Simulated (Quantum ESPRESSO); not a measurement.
# BN (P6_3/mmc): potentials for phonons, part 2 of 3

Wanted: the same phonon run on BN (P6_3/mmc) at several levels.

Quantum ESPRESSO 7.5; DFT LDA, scalar-relativistic, plane waves, PseudoDojo norm-conserving pseudopotentials.

So far. Step 2 (A first look): A gap of 4.3 eV opens on this mesh, so the crystal is taken as an insulator; the start stands at -3.6 GPa. Step 5 (Self-consistent run for the response): The cell stands at -0.052 GPa, close enough for phonons.

The database entry behind the starting cell differs from later determinations by our own check (about 0.3 % short, minor phase), so it need not match the best structure at ambient conditions.

### 6. Linear response at Γ

At q = 0 one unit cell holds all displacements; symmetry groups them into irreducible representations that are solved one by one. The response to a field gives ε∞ and the Born charges, which polar modes need.

The input, ph.in:

```
phonons
&inputph
   prefix = 'x'
   outdir = './tmp'
   fildyn = 'g.dyn'
   tr2_ph = 1.0d-18
   epsil = .true.
/
0.000000000000 0.000000000000 0.000000000000
```

Started as:

```console
> OMP_NUM_THREADS=1 mpirun -n 4 ph.x -nk 4 -in ph.in > ph.out
```

Log:

```text
[banners, grids, parts of the stress and lines that vanish by symmetry left out]
[banner, memory and clock lines left out]
Program PHONON v.7.5

     ./tmp/x.save/

     IMPORTANT: XC functional enforced from input :
     Exchange-correlation= PW
                           (   1   4   0   0   0   0   0)
     Any further DFT definition will be discarded
     Please, verify this is what you really want

     G-vector sticks info

     Reading collected, re-writing distributed wavefunctions in ./tmp/

     Number and degeneracy of irreps per q-point
       N         xq(1)         xq(2)         xq(3)   N irreps
       1   0.000000000   0.000000000   0.000000000       8
        1   1   2   2   1   1   2   2

     Calculation of q =    0.0000000   0.0000000   0.0000000

     phonons

     bravais-lattice index     =            4
     lattice parameter (alat)  =       4.7010  a.u.
     unit-cell volume          =     230.2595 (a.u.)^3
     number of atoms/cell      =            4
     number of atomic types    =            2
     kinetic-energy cut-off    =      72.0000  Ry
     charge density cut-off    =     288.0000  Ry
     convergence threshold     =      1.0E-18
     beta                      =       0.7000
     number of iterations used =            4
     Exchange-correlation= PW
                           (   1   4   0   0   0   0   0)

     celldm(1)=    4.70097  celldm(2)=    0.00000  celldm(3)=    2.55932
     celldm(4)=    0.00000  celldm(5)=    0.00000  celldm(6)=    0.00000

     crystal axes: (cart. coord. in units of alat)
               a(1) = (  1.0000  0.0000  0.0000 )
               a(2) = ( -0.5000  0.8660  0.0000 )
               a(3) = (  0.0000  0.0000  2.5593 )

     reciprocal axes: (cart. coord. in units 2 pi/alat)
               b(1) = (  1.0000  0.5774 -0.0000 )
               b(2) = (  0.0000  1.1547  0.0000 )
               b(3) = (  0.0000 -0.0000  0.3907 )

     Atoms inside the unit cell:

     Cartesian axes

     site n.  atom      mass           positions (alat units)
        1  B      10.8100   tau(    1) = (   -0.00000    0.57735    0.63983  )
        2  B      10.8100   tau(    2) = (    0.50000    0.28868    1.91949  )
        3  N      14.0070   tau(    3) = (   -0.00000    0.57735    1.91949  )
        4  N      14.0070   tau(    4) = (    0.50000    0.28868    0.63983  )

     Computing dynamical matrix for
                    q = (   0.0000000   0.0000000   0.0000000 )

     25 Sym.Ops. (with q -> -q+G )

     G cutoff =  161.2160  (  19025 G-vectors)     FFT grid: ( 25, 25, 72)
     number of k points=    36
                       cart. coord. in units 2pi/alat
        k(    1) = (   0.0000000   0.0000000   0.0000000), wk =   0.0061728
        k(    2) = (   0.0000000   0.0000000   0.0976823), wk =   0.0123457
        k(    3) = (   0.0000000   0.0000000  -0.1953646), wk =   0.0061728
        [... further k-points left out ...]

     PseudoPot. # 1 for B  read from file:
     ./pseudo/B.upf
     Pseudo is Norm-conserving + core correction, Zval =  3.0
     Using radial grid of 1498 points,  4 beta functions with:
                l(1) =   0
                l(2) =   0
                l(3) =   1
                l(4) =   1

     PseudoPot. # 2 for N  read from file:
     ./pseudo/N.upf
     Pseudo is Norm-conserving + core correction, Zval =  5.0
     Using radial grid of 1058 points,  4 beta functions with:
                l(1) =   0
                l(2) =   0
                l(3) =   1
                l(4) =   1

     Mode symmetry, D_6h(6/mmm) point group:

     Electric field:
     Dielectric constant
     Born effective charges as d Force / d E

     Atomic displacements:
     There are    8 irreducible representations

     Representation     1      1 modes -  To be done

     Representation     2      1 modes -  To be done

     Representation     3      2 modes -  To be done

     Representation     4      2 modes -  To be done

     Representation     5      1 modes -  To be done

     Representation     6      1 modes -  To be done

     Representation     7      2 modes -  To be done

     Representation     8      2 modes -  To be done

     Alpha used in Ewald sum =   2.8000

     Electric Fields Calculation

      iter #   1   av.it.:   6.6
      thresh= 1.000E-02 alpha_mix =  0.700 |ddv_scf|^2 =  5.329E-07

      iter #   2   av.it.:  10.5
      thresh= 7.300E-05 alpha_mix =  0.700 |ddv_scf|^2 =  1.959E-08

      iter #   3   av.it.:   9.9
      thresh= 1.400E-05 alpha_mix =  0.700 |ddv_scf|^2 =  1.222E-10

      iter #   4   av.it.:  11.1
      thresh= 1.105E-06 alpha_mix =  0.700 |ddv_scf|^2 =  4.149E-12

      iter #   5   av.it.:  10.9
      thresh= 2.037E-07 alpha_mix =  0.700 |ddv_scf|^2 =  2.836E-14

      iter #   6   av.it.:  11.5
      thresh= 1.684E-08 alpha_mix =  0.700 |ddv_scf|^2 =  6.964E-16

      iter #   7   av.it.:  11.8
      thresh= 2.639E-09 alpha_mix =  0.700 |ddv_scf|^2 =  3.114E-18

      iter #   8   av.it.:  11.7
      thresh= 1.765E-10 alpha_mix =  0.700 |ddv_scf|^2 =  2.633E-20

     End of electric fields calculation

          Dielectric constant in cartesian axis

          (       4.904583443       0.000000000       0.000000000 )
          (      -0.000000000       4.904583443       0.000000000 )
          (       0.000000000      -0.000000000       2.943458074 )

          Effective charges (d Force / dE) in cartesian axis without acoustic sum rule applied (asr)

           atom    1  B     Mean Z*:        2.08683
      Ex  (        2.69860       -0.00000        0.00000 )
      Ey  (       -0.00000        2.69860       -0.00000 )
      Ez  (        0.00000        0.00000        0.86329 )
           atom    2  B     Mean Z*:        2.08683
      Ex  (        2.69860       -0.00000        0.00000 )
      Ey  (       -0.00000        2.69860       -0.00000 )
      Ez  (        0.00000        0.00000        0.86329 )
           atom    3  N     Mean Z*:       -2.08681
      Ex  (       -2.69869        0.00000       -0.00000 )
      Ey  (        0.00000       -2.69869       -0.00000 )
      Ez  (        0.00000        0.00000       -0.86305 )
           atom    4  N     Mean Z*:       -2.08681
      Ex  (       -2.69869        0.00000        0.00000 )
      Ey  (        0.00000       -2.69869        0.00000 )
      Ez  (        0.00000        0.00000       -0.86305 )

          Effective charges Sum: Mean:        0.00004
             -0.00018        0.00000        0.00000
              0.00000       -0.00018        0.00000
             -0.00000       -0.00000        0.00047

          Effective charges (d Force / dE) in cartesian axis with asr applied:
           atom    1  B     Mean Z*:        2.08682
      E*x (        2.69865       -0.00000        0.00000 )
      E*y (       -0.00000        2.69865       -0.00000 )
      E*z (       -0.00000        0.00000        0.86317 )
           atom    2  B     Mean Z*:        2.08682
      E*x (        2.69865       -0.00000        0.00000 )
      E*y (       -0.00000        2.69865        0.00000 )
      E*z (       -0.00000       -0.00000        0.86317 )
           atom    3  N     Mean Z*:       -2.08682
      E*x (       -2.69865        0.00000       -0.00000 )
      E*y (        0.00000       -2.69865       -0.00000 )
      E*z (        0.00000        0.00000       -0.86317 )
           atom    4  N     Mean Z*:       -2.08682
      E*x (       -2.69865        0.00000        0.00000 )
      E*y (        0.00000       -2.69865        0.00000 )
      E*z (       -0.00000       -0.00000       -0.86317 )

     Representation #   1 mode #   1

     Self-consistent Calculation

      iter #   1   av.it.:   6.2
      thresh= 1.000E-02 alpha_mix =  0.700 |ddv_scf|^2 =  3.669E-05

      iter #   2   av.it.:   9.3
      thresh= 6.057E-04 alpha_mix =  0.700 |ddv_scf|^2 =  4.229E-05

      iter #   3   av.it.:   8.7
      thresh= 6.503E-04 alpha_mix =  0.700 |ddv_scf|^2 =  6.139E-10

      iter #   4   av.it.:   9.3
      thresh= 2.478E-06 alpha_mix =  0.700 |ddv_scf|^2 =  1.723E-11

      iter #   5   av.it.:   9.4
      thresh= 4.151E-07 alpha_mix =  0.700 |ddv_scf|^2 =  1.469E-13

      iter #   6   av.it.:   8.9
      thresh= 3.833E-08 alpha_mix =  0.700 |ddv_scf|^2 =  3.599E-16

[...]
End of self-consistent calculation

     Convergence has been achieved

     Representation #   2 mode #   2

     Self-consistent Calculation

[...]
End of self-consistent calculation

     Convergence has been achieved

     Representation #   3 modes #   3   4

     Self-consistent Calculation

[...]
End of self-consistent calculation

     Convergence has been achieved

     Representation #   4 modes #   5   6

     Self-consistent Calculation

[...]
End of self-consistent calculation

     Convergence has been achieved

     Representation #   5 mode #   7

     Self-consistent Calculation

[...]
End of self-consistent calculation

     Convergence has been achieved

     Representation #   6 mode #   8

     Self-consistent Calculation

[...]
End of self-consistent calculation

     Convergence has been achieved

     Representation #   7 modes #   9  10

     Self-consistent Calculation

[...]
iter #   7   av.it.:  11.0
      thresh= 1.641E-10 alpha_mix =  0.700 |ddv_scf|^2 =  1.943E-19

     End of self-consistent calculation

     Convergence has been achieved

     Representation #   8 modes #  11  12

     Self-consistent Calculation

      iter #   1   av.it.:   5.8
      thresh= 1.000E-02 alpha_mix =  0.700 |ddv_scf|^2 =  2.042E-08

      iter #   2   av.it.:  11.2
      thresh= 1.429E-05 alpha_mix =  0.700 |ddv_scf|^2 =  2.482E-10

      iter #   3   av.it.:  10.9
      thresh= 1.575E-06 alpha_mix =  0.700 |ddv_scf|^2 =  9.146E-12

      iter #   4   av.it.:  11.0
      thresh= 3.024E-07 alpha_mix =  0.700 |ddv_scf|^2 =  1.765E-13

      iter #   5   av.it.:  10.7
      thresh= 4.201E-08 alpha_mix =  0.700 |ddv_scf|^2 =  2.980E-16

      iter #   6   av.it.:  11.4
      thresh= 1.726E-09 alpha_mix =  0.700 |ddv_scf|^2 =  6.979E-19

     End of self-consistent calculation

     Convergence has been achieved

     Number of q in the star =    1
     List of q in the star:
          1   0.000000000   0.000000000   0.000000000

          Dielectric constant in cartesian axis

          (       4.904583443       0.000000000       0.000000000 )
          (      -0.000000000       4.904583443       0.000000000 )
          (       0.000000000      -0.000000000       2.943458074 )

          Effective charges (d Force / dE) in cartesian axis without acoustic sum rule applied (asr)

           atom    1  B     Mean Z*:        2.08683
      Ex  (        2.69860       -0.00000        0.00000 )
      Ey  (       -0.00000        2.69860       -0.00000 )
      Ez  (        0.00000        0.00000        0.86329 )
           atom    2  B     Mean Z*:        2.08683
      Ex  (        2.69860       -0.00000        0.00000 )
      Ey  (       -0.00000        2.69860       -0.00000 )
      Ez  (        0.00000        0.00000        0.86329 )
           atom    3  N     Mean Z*:       -2.08681
      Ex  (       -2.69869        0.00000       -0.00000 )
      Ey  (        0.00000       -2.69869       -0.00000 )
      Ez  (        0.00000        0.00000       -0.86305 )
           atom    4  N     Mean Z*:       -2.08681
      Ex  (       -2.69869        0.00000        0.00000 )
      Ey  (        0.00000       -2.69869        0.00000 )
      Ez  (        0.00000        0.00000       -0.86305 )

          Effective charges Sum: Mean:        0.00004
             -0.00018        0.00000        0.00000
              0.00000       -0.00018        0.00000
             -0.00000       -0.00000        0.00047

          Effective charges (d Force / dE) in cartesian axis with asr applied:
           atom    1  B     Mean Z*:        2.08682
      E*x (        2.69865       -0.00000        0.00000 )
      E*y (       -0.00000        2.69865       -0.00000 )
      E*z (       -0.00000        0.00000        0.86317 )
           atom    2  B     Mean Z*:        2.08682
      E*x (        2.69865       -0.00000        0.00000 )
      E*y (       -0.00000        2.69865        0.00000 )
      E*z (       -0.00000       -0.00000        0.86317 )
           atom    3  N     Mean Z*:       -2.08682
      E*x (       -2.69865        0.00000       -0.00000 )
      E*y (        0.00000       -2.69865       -0.00000 )
      E*z (        0.00000        0.00000       -0.86317 )
           atom    4  N     Mean Z*:       -2.08682
      E*x (       -2.69865        0.00000        0.00000 )
      E*y (        0.00000       -2.69865        0.00000 )
      E*z (       -0.00000       -0.00000       -0.86317 )

     Diagonalizing the dynamical matrix

     q = (    0.000000000   0.000000000   0.000000000 )

 **************************************************************************
     freq (    1) =      -0.065747 [THz] =      -2.193084 [cm-1]
     freq (    2) =      -0.065747 [THz] =      -2.193084 [cm-1]
     freq (    3) =      -0.045766 [THz] =      -1.526585 [cm-1]
     freq (    4) =       1.653047 [THz] =      55.139717 [cm-1]
     freq (    5) =       1.653047 [THz] =      55.139717 [cm-1]
     freq (    6) =       3.849174 [THz] =     128.394610 [cm-1]
     freq (    7) =      22.469982 [THz] =     749.517937 [cm-1]
     freq (    8) =      24.476111 [THz] =     816.435178 [cm-1]
     freq (    9) =      41.610562 [THz] =    1387.978957 [cm-1]
     freq (   10) =      41.610562 [THz] =    1387.978957 [cm-1]
     freq (   11) =      41.613086 [THz] =    1388.063130 [cm-1]
     freq (   12) =      41.613086 [THz] =    1388.063130 [cm-1]
 **************************************************************************

     Mode symmetry, D_6h(6/mmm) point group:

     freq (   1-   2) =         -2.2  [cm-1]   --> E_1u            I
     freq (   3-   3) =         -1.5  [cm-1]   --> A_2u            I
     freq (   4-   5) =         55.1  [cm-1]   --> E_2g            R
     freq (   6-   6) =        128.4  [cm-1]   --> B_1g
     freq (   7-   7) =        749.5  [cm-1]   --> A_2u            I
     freq (   8-   8) =        816.4  [cm-1]   --> B_1g
     freq (   9-  10) =       1388.0  [cm-1]   --> E_1u            I
     freq (  11-  12) =       1388.1  [cm-1]   --> E_2g            R
```

Run time: 83 s. Hardware: 4 MPI ranks of Arm Neoverse V2, shared host; 5.5 min of CPU time.

Numbers from this step:

* miss of the charge sum rule: 4.80e-4 e
* largest acoustic frequency at the zone centre before the sum rule: -2.19 cm⁻¹
* highest optical zone-centre mode (no LO-TO term): 1388 cm⁻¹
* lowest optical zone-centre mode: 55.14 cm⁻¹
* mean high-frequency dielectric constant: 4.251
* largest Born charge in size (third of the trace): 2.087 e

Born charge (rows field, columns displacement), before the sum rule (e), principal values of the symmetric part by kind of site:

| atom | atoms with these values | low | middle | high | mean |
| --- | --- | --- | --- | --- | --- |
| B1 | 2 | 0.86 | 2.70 | 2.70 | 2.09 |
| N3 | 2 | -2.70 | -2.70 | -0.86 | -2.09 |

In full for B1:

```
2.70 0.00 0.00
0.00 2.70 0.00
0.00 0.00 0.86
```

High-frequency dielectric tensor:

```
4.90 0.00 0.00
0.00 4.90 0.00
0.00 0.00 2.94
```

The acoustic modes at Γ come out as far as 2.2 cm⁻¹ from zero, where they should vanish, a small numerical error; the Born charges miss their sum rule by 4.8e-4 e, which is good.

### 7. Zone-centre analysis

A rigid shift of the crystal must cost nothing, but grids and finite bases break this; the acoustic sum rule is imposed before the matrix is diagonalised again. With Born charges the intensities follow, and the static dielectric tensor.

The input, dynmat.in:

```
&input
   fildyn = 'g.dyn'
   asr = 'crystal'
   fileig = 'dynmat.eig'
   lperm = .true.
/
```

Started as:

```console
> dynmat.x -in dynmat.in > dynmat.out
```

Log:

```text
[banner, memory and clock lines left out]
Program DYNMAT v.7.5

     Reading Dynamical Matrix from file g.dyn
     ...Force constants read
     ...epsilon and Z* read
     Acoustic Sum Rule: || Z*(ASR) - Z*(orig)|| =    2.671327E-04
     Acoustic Sum Rule: ||dyn(ASR) - dyn(orig)||=    8.088033E-06
     A direction for q was not specified:TO-LO splitting will be absent

     Polarizability (A^3 units)
     multiply by 0.479933 for Clausius-Mossotti correction
        10.601952   -0.000000    0.000000
         0.000000   10.601952   -0.000000
         0.000000    0.000000    5.276990

     IR activities are in (D/A)^2/amu units

# mode   [cm-1]    [THz]      IR
    1     -0.00   -0.0000    0.0000
    2     -0.00   -0.0000    0.0000
    3      0.00    0.0000    0.0000
    4     55.14    1.6530    0.0000
    5     55.14    1.6530    0.0000
    6    128.39    3.8492    0.0000
    7    749.52   22.4700    5.6347
    8    816.44   24.4761    0.0000
    9   1387.98   41.6106   55.0769
   10   1387.98   41.6106   55.0769
   11   1388.06   41.6131    0.0000
   12   1388.06   41.6131    0.0000

Electronic dielectric permittivity tensor (relative, adimensional)
         4.904583   -0.000000    0.000000
         0.000000    4.904583   -0.000000
         0.000000    0.000000    2.943458

 ... with zone-center polar mode contributions
         6.691630    0.000000    0.000000
         0.000000    6.691630   -0.000000
         0.000000   -0.000000    3.570419

[end of the log left out, with the tail of the file of modes that dynmat.x writes under the same name]
```

Wall time 0.47 s (1 thread).

Read from the output:

```yaml
mean_static_dielectric_constant: 5.651
```

Unit eigenvectors of the mass-weighted matrix after the sum rule; no LO-TO term. The modes at Γ (shares of kinetic energy by element, %):

| mode | frequency (cm⁻¹) | B % | N % |
| --- | --- | --- | --- |
| 1 | 0.0 | 44 | 56 |
| 2 | 0.0 | 44 | 56 |
| 3 | 0.0 | 44 | 56 |
| 4 | 55.1 | 44 | 56 |
| 5 | 55.1 | 44 | 56 |
| 6 | 128.4 | 44 | 56 |
| 7 | 749.5 | 56 | 44 |
| 8 | 816.4 | 56 | 44 |
| 9 | 1388.0 | 56 | 44 |
| 10 | 1388.0 | 56 | 44 |
| 11 | 1388.1 | 56 | 44 |
| 12 | 1388.1 | 56 | 44 |

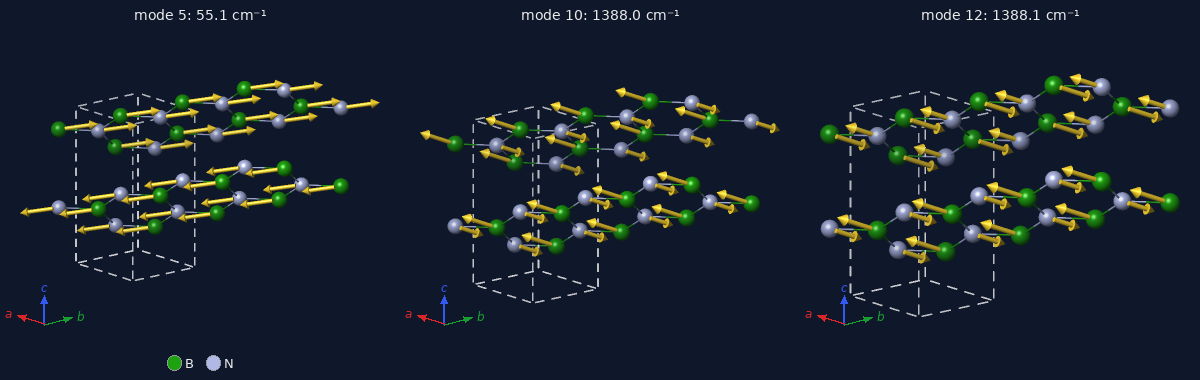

Displacement patterns of modes 5, 10 and 12 at Γ; arrows are exaggerated. 2×4×1 cells are drawn.

Degenerate modes summed, no LO-TO term. Lines of the infrared spectrum (strongest = 100):

| position (cm⁻¹) | lines merged | IR intensity, relative |
| --- | --- | --- |
| 55 | 2 | 0.0 |
| 128 | 1 | 0.0 |
| 750 | 1 | 5.1 |
| 816 | 1 | 0.0 |
| 1388 | 4 | 100 |

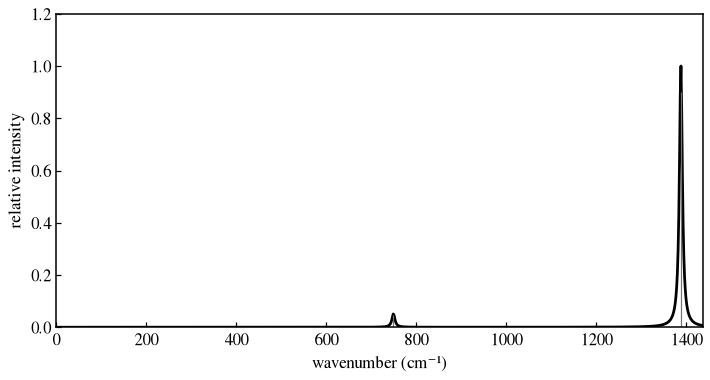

The infrared spectrum, broadened with Lorentzians of width 8 cm⁻¹; bars mark the lines.

Static dielectric tensor (ions relaxed, fixed cell):

```
6.69 0.00 0.00
0.00 6.69 0.00
0.00 0.00 3.57
```

The rule moves no optical mode by more than 0.1 cm⁻¹.

### 8. The LO-TO splitting (1 0 0)

A longitudinal polar mode sets up a macroscopic field that stiffens it; the term hangs on the direction from which q goes to zero.

The input, dynmat.in:

```
&input
   fildyn = 'g.dyn'
   asr = 'crystal'
   fileig = 'dynmat.eig'
   q(1) = 1.0
   q(2) = 0.0
   q(3) = 0.0
/
```

Started as:

```console
> dynmat.x -in dynmat.in > dynmat.out
```

Log:

```text
[banner, memory and clock lines left out]
Program DYNMAT v.7.5

     Reading Dynamical Matrix from file g.dyn
     ...Force constants read
     ...epsilon and Z* read
     Acoustic Sum Rule: || Z*(ASR) - Z*(orig)|| =    2.671327E-04
     Acoustic Sum Rule: ||dyn(ASR) - dyn(orig)||=    8.088033E-06

     Polarizability (A^3 units)
     multiply by 0.479933 for Clausius-Mossotti correction
        10.601952   -0.000000    0.000000
         0.000000   10.601952   -0.000000
         0.000000    0.000000    5.276990

     IR activities are in (D/A)^2/amu units

# mode   [cm-1]    [THz]      IR
    1      0.00    0.0000    0.0000
    2      0.00    0.0000    0.0000
    3      0.00    0.0000    0.0000
    4     55.14    1.6530    0.0000
    5     55.14    1.6530    0.0000
    6    128.39    3.8492    0.0000
    7    749.52   22.4700    5.6347
    8    816.44   24.4761    0.0000
    9   1387.98   41.6106   55.0769
   10   1388.06   41.6131    0.0000
   11   1388.06   41.6131    0.0000
   12   1621.24   48.6036   55.0769

[end of the log left out, with the tail of the file of modes that dynmat.x writes under the same name]
```

Elapsed: 0.47 s, on 1 thread.

This step gave:

- highest mode moved by the LO-TO term: 1621 cm⁻¹

Zone-centre frequencies as printed; negative means imaginary. Modes:

| mode | frequency (cm⁻¹) |
| --- | --- |
| 1 | 0 |
| 2 | 0 |
| 3 | 0 |
| 4 | 55.14 |
| 5 | 55.14 |
| 6 | 128.4 |
| 7 | 749.5 |
| 8 | 816.4 |
| 9 | 1388 |
| 10 | 1388 |
| 11 | 1388 |
| 12 | 1621 |

The field moves one mode, from 1388 to 1621 cm⁻¹; the others stay.

(Part 2 of 3 ends here.)

[Host names and launcher messages were left out of these logs when they were recorded.]

[Logs are printed without paths, hosts, clocks, repeated set-up lines and the standing remarks that a program may print on its own settings, such as how far it seeks lower states.]

[Hosts, paths, dates, database ids (printed as entryN), source tags and the programs' standing remarks are cut or masked in the printed files.]
